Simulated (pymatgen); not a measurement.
# X-ray and neutron powder patterns of SF₆

SF₆ (space group Im3̄m, No. 229), a = 5.747 Å (computed by DFT). Both patterns were computed from this one structure by kinematic theory, for Ag Kα radiation (0.5609 Å) and neutrons of 1 Å (nuclear scattering alone). The axis d doesn’t depend on the wavelength, so lines of the same planes stand at the same place.

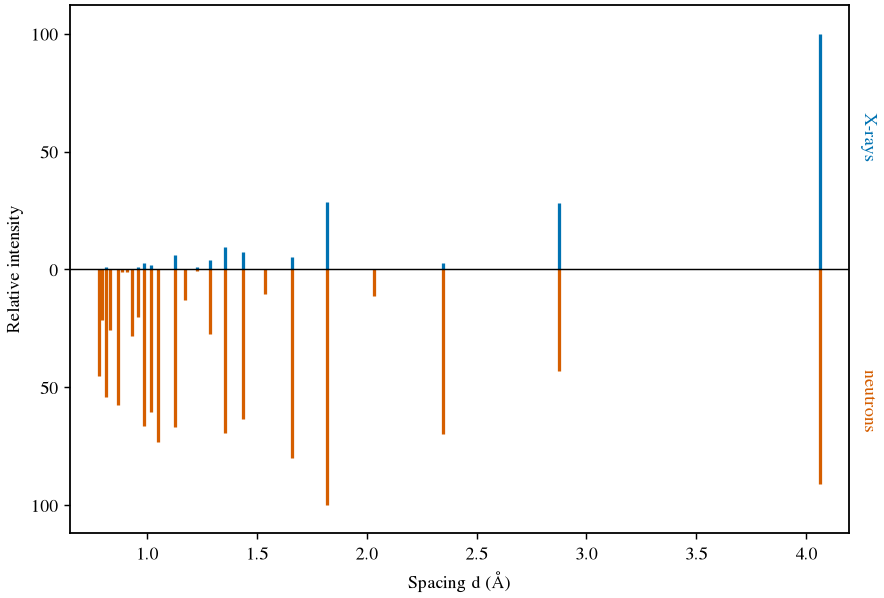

In the range that both cover, (110) (d = 4.064 Å) is the strongest line with X-rays and (310) (d = 1.817 Å) with neutrons. (222) goes from 5 % with X-rays to 80 % with neutrons. X-rays scatter from electrons, so S with 16 of them outweighs F with 9, and the atoms' scattering falls off towards small d. Neutrons scatter from nuclei, without such a fall-off, and with scattering lengths that have nothing to do with the number of electrons: 2.8 fm for S and 5.7 fm for F. The X-ray pattern was computed with B factors of 1.8 to 1.9 Å², the neutron pattern with the atoms at rest. Both patterns are scaled to their strongest line in the range shown; lines under about 0.5 % are missing. Whether SF₆ takes this structure at room conditions isn't tested here.

Measured cost of the runs behind these results (pymatgen, SF6), all on 1 thread of Arm Neoverse V1, shared host:

| run | wall time |
| --- | --- |
| X-ray powder pattern | 1.4 s |
| neutron powder pattern | 1.4 s |
